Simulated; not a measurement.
# AlBH (quartet): correlated methods under varied settings at distance B1–Al2 = 3.141 Å

What do other methods and options give for AlBH (quartet) at this geometry, and how long do they take?

Program: an electronic-structure code, Gaussian basis. Level of theory: the settings change from run to run. These are calculated values, not measurements.

26 further runs of the same task are left out: 22 that didn't finish, 4 set aside as unsound or not needed.

## 1. The geometry

The geometry derives from a PBE0/def2-TZVP stationary point (not a proven minimum). One bond is set to the value named and the two fragments are kept rigid.

3 atoms, charge 0, spin multiplicity 4.

Atoms are counted from 1 here; the program's logs count them from 0.

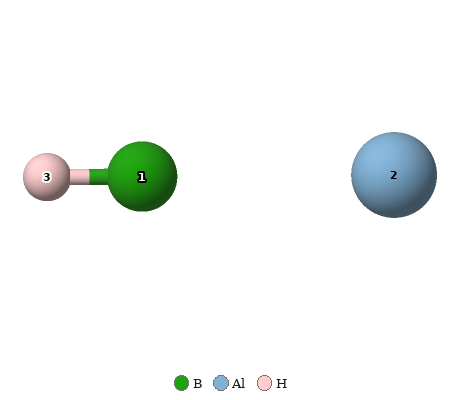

The structure; boron green, aluminium light blue, hydrogen pink; atoms are numbered from 1 in the order of the file.

## 2. NEVPT2(3,5)/6-31G

Contents of in.yaml:

```yaml
crystal:
  periodic: [false, false, false]
  atoms:
    - {symbol: B, position_ang: [0.000000, 0.000000, 0.651967]}
    - {symbol: Al, position_ang: [0.000000, 0.000000, -2.489033]}
    - {symbol: H, position_ang: [0.000000, 0.000000, 1.837067]}
basis:
  gaussian: {orbitals: 6-31G}
magnetization: {spin_polarized: false, initial_magnetization: 3}
correlation: {method: sc_nevpt2, electrons: valence, active_space: {window: {electrons: 3, orbitals: 5}, states: [{multiplicity: 4, weights: [1, 1, 0.5, 1]}], root: 0}}
```

On the command line:

```sh
$ dft run in.yaml --threads 1 --pin off --events-out ev --progress --plain --max-ram 2393MiB
```

The program printed (excerpt; [...] marks lines left out):

```text
Functional definition: HF
  name "HF"
  cite "Fock, Z. Phys. 61, 126 (1930) doi:10.1007/BF01340294"
  parent pbe
[...]
492 factors; integrals over basis functions are off by at most 1.1e-7 eV
[...]
mean field -7264.33700205 eV, -266.9594608808 hartree, gradient 7.8e-6 eV, S^2 3.750000; 18 other end points of the search recorded, 0 dependent functions left out
reference -7264.33700205 eV, -266.9594608808 hartree; 11, 8 occupied and 13, 16 virtual orbitals, 492 factors
state -7264.50649248 eV, -266.9656895392 hartree
state -7264.12567320 eV, -266.9516946890 hartree
state -7264.12567320 eV, -266.9516946890 hartree
state -7264.08302245 eV, -266.9501273028 hartree
state -7264.50649248 eV, -266.9656895392 hartree; corrected -7265.71481705 eV, -267.0100946484 hartree
state -7264.12567320 eV, -266.9516946890 hartree; corrected -7265.24765246 eV, -266.9929266663 hartree
state -7264.12567320 eV, -266.9516946890 hartree; corrected -7265.24765246 eV, -266.9929266663 hartree
state -7264.08302245 eV, -266.9501273028 hartree; corrected -7265.21277789 eV, -266.9916450493 hartree
an earlier search ended where averaged states of different weights were degenerate, so these states were given the mean of their weights and the orbitals were optimised with it
Total energy: -7265.71481705 eV, -267.0100946484 hartree
```

Wall time 1.1 s (1 thread of Arm Neoverse V1, shared host).

From the report: 4 determinants; active occupations (of the averaged states) 1.00, 0.57, 0.57, 0.43, 0.43.

## 3. NEVPT4(SD)(5,6)/cc-pVDZ

Contents of in.yaml:

```yaml
crystal:
  periodic: [false, false, false]
  atoms:
    - {symbol: B, position_ang: [0.000000, 0.000000, 0.651967]}
    - {symbol: Al, position_ang: [0.000000, 0.000000, -2.489033]}
    - {symbol: H, position_ang: [0.000000, 0.000000, 1.837067]}
basis:
  gaussian: {orbitals: cc-pVDZ, point_charges: [{charge: -0.50, position_ang: [2.633, -0.354, -0.537]}]}
magnetization: {spin_polarized: false, initial_magnetization: 3}
correlation: {method: fic_nevpt4_sd, electrons: outside_noble_gas, active_space: {window: {electrons: 5, orbitals: 6}}}
```

The command is unchanged.

The program printed (excerpt; [...] marks lines left out):

```text
Functional definition: HF
  name "HF"
  cite "Fock, Z. Phys. 61, 126 (1930) doi:10.1007/BF01340294"
  parent pbe
[...]
359 factors; integrals over basis functions are off by at most 6.8e-4 eV
[...]
mean field -7265.23670404 eV, -266.9925243190 hartree, gradient 2.0e-6 eV, S^2 3.750000; 16 other end points of the search recorded, 0 dependent functions left out
reference -7265.23670404 eV, -266.9925243190 hartree; 11, 8 occupied and 26, 29 virtual orbitals, 359 factors
state -7265.89998090 eV, -267.0168992941 hartree
state -7265.89998090 eV, -267.0168992941 hartree; corrected -7268.20989262 eV, -267.1017869841 hartree
state -7265.64430319 eV, -267.0075033118 hartree
state -7265.64430319 eV, -267.0075033118 hartree; corrected -7268.35009499 eV, -267.1069393264 hartree
state -7265.64430319 eV, -267.0075033118 hartree; corrected -7268.35009499 eV, -267.1069393264 hartree
the orbitals are reached from a further start. From the first start the search ends at -7265.89995980 eV, -267.0168985189 hartree
WARN: the results are in doubt because another end's mean lies 0.256 eV lower, and its corrected mean 0.140 eV higher
Total energy: -7268.35009499 eV, -267.1069393264 hartree
In doubt: another end's mean lies 0.256 eV lower, and its corrected mean 0.140 eV higher
```

Wall time 3.5 s (1 thread of Arm Neoverse V1, shared host).

From the report: 90 determinants; active occupations 1.95, 1.01, 0.82, 0.82, 0.20, 0.20. The program marks this result as in doubt; its last lines say why.

## 4. NEVPT2(5,9)/6-31G*

Contents of in.yaml:

```yaml
crystal:
  periodic: [false, false, false]
  atoms:
    - {symbol: B, position_ang: [0.000000, 0.000000, 0.651967]}
    - {symbol: Al, position_ang: [0.000000, 0.000000, -2.489033]}
    - {symbol: H, position_ang: [0.000000, 0.000000, 1.837067]}
basis:
  gaussian: {orbitals: "6-31G*"}
magnetization: {spin_polarized: false, initial_magnetization: 3}
correlation: {method: sc_nevpt2, electrons: valence, active_space: {window: {electrons: 5, orbitals: 9}}}
scf: {lower_state_search: full}
```

The command is unchanged.

The program printed (excerpt; [...] marks lines left out):

```text
Functional definition: HF
  name "HF"
  cite "Fock, Z. Phys. 61, 126 (1930) doi:10.1007/BF01340294"
  parent pbe
[...]
336 factors; integrals over basis functions are off by at most 6.3e-4 eV
[...]
mean field -7264.50963828 eV, -266.9658051453 hartree, gradient 2.2e-6 eV, S^2 3.750000; 23 other end points of the search recorded, 0 dependent functions left out
reference -7264.50963828 eV, -266.9658051453 hartree; 11, 8 occupied and 25, 28 virtual orbitals, 336 factors
state -7265.63207668 eV, -267.0070539955 hartree
state -7265.63207668 eV, -267.0070539955 hartree; corrected -7267.02329189 eV, -267.0581802117 hartree
Total energy: -7267.02329189 eV, -267.0581802117 hartree
```

It took 12 s on 1 thread of Arm Neoverse V1, shared host.

From the report: 294 determinants; active occupations 1.90, 1.00, 0.82, 0.82, 0.20, 0.20, 0.05, 0.01, 0.01.

## 5. CCSDT on ROHF/6-31G

Contents of in.yaml:

```yaml
crystal:
  periodic: [false, false, false]
  atoms:
    - {symbol: B, position_ang: [0.000000, 0.000000, 0.651967]}
    - {symbol: Al, position_ang: [0.000000, 0.000000, -2.489033]}
    - {symbol: H, position_ang: [0.000000, 0.000000, 1.837067]}
basis:
  gaussian: {orbitals: 6-31G}
magnetization: {spin_polarized: false, initial_magnetization: 3}
correlation: {method: ccsdt, electrons: all, diis_vectors: 2}
scf: {lower_state_search: off}
output: {forces: true}
```

The command is unchanged.

The program printed (excerpt; [...] marks lines left out):

```text
Functional definition: HF
  name "HF"
  cite "Fock, Z. Phys. 61, 126 (1930) doi:10.1007/BF01340294"
  parent pbe
[...]
492 factors; integrals over basis functions are off by at most 1.1e-7 eV
[...]
mean field -7264.33700205 eV, -266.9594608808 hartree, gradient 7.8e-6 eV, S^2 3.750000; 0 other end points of the search recorded, 0 dependent functions left out
reference -7264.33700205 eV, -266.9594608808 hartree; 11, 8 occupied and 13, 16 virtual orbitals, 492 factors
second order -1.30368063 eV of doubles, -0.01647120 eV of singles
cycle   1  -1.70937168 eV  change   -3.9e-1 eV  update   7.9e-2
[...]
cycle  99  -2.30060265 eV  change   -1.5e-7 eV  update   2.3e-7
WARN: these amplitudes may be one of several solutions (largest doubles amplitude 0.59, level shift 0.00 eV)
[...]
Total energy: -7266.63760470 eV, -267.0440064687 hartree
Atom 0 at     0.000000     0.000000     0.651967 Å, force    -0.000000    -0.000000    -1.682686 eV/Å
Atom 1 at     0.000000     0.000000    -2.489033 Å, force     0.000000    -0.000000     1.232147 eV/Å
Atom 2 at     0.000000     0.000000     1.837067 Å, force    -0.000000     0.000000     0.450539 eV/Å
Dipole moment:     0.000000     0.000000    -0.306068 e Å
Checks for a lower state left out: starts, cluster_reference, orbital_swaps, neighbouring_geometries, increment
```

Run time: 1.8 min. Hardware: 1 thread of Arm Neoverse V1, shared host; peak memory 0.63 GiB.

From the report: correlation -2.3006 eV; T1 0.085; largest double amplitude 0.59. The report flags that the cluster equations may have other roots.

## 6. All runs side by side

 † marks a result that the program doubts.

```csv
level,correlated,functions,energy (eV),time
"NEVPT2(3,5)/6-31G (lowest root of an average)",valence,24,-7265.7148,1.1 s
"NEVPT4(SD)(5,6)/cc-pVDZ (beside a point charge) †",outside noble gas,37,-7268.3501,3.5 s
"NEVPT2(5,9)/6-31G*",valence,36,-7267.0233,12 s
CCSDT on ROHF/6-31G †,all,24,-7266.6376,1.8 min
```

## 7. Summary of results

| quantity | value |
| --- | --- |
| runs | 4 |
| quickest | NEVPT2(3,5)/6-31G (lowest root of an average), 1.1 s |
| slowest | CCSDT on ROHF/6-31G †, 1.8 min |

Total energies in different bases, with other cores or another treatment of relativity can't be set against each other. CCSDT on ROHF/6-31G † took 92 times as long as NEVPT2(3,5)/6-31G (lowest root of an average); the jobs differ in more than the method.
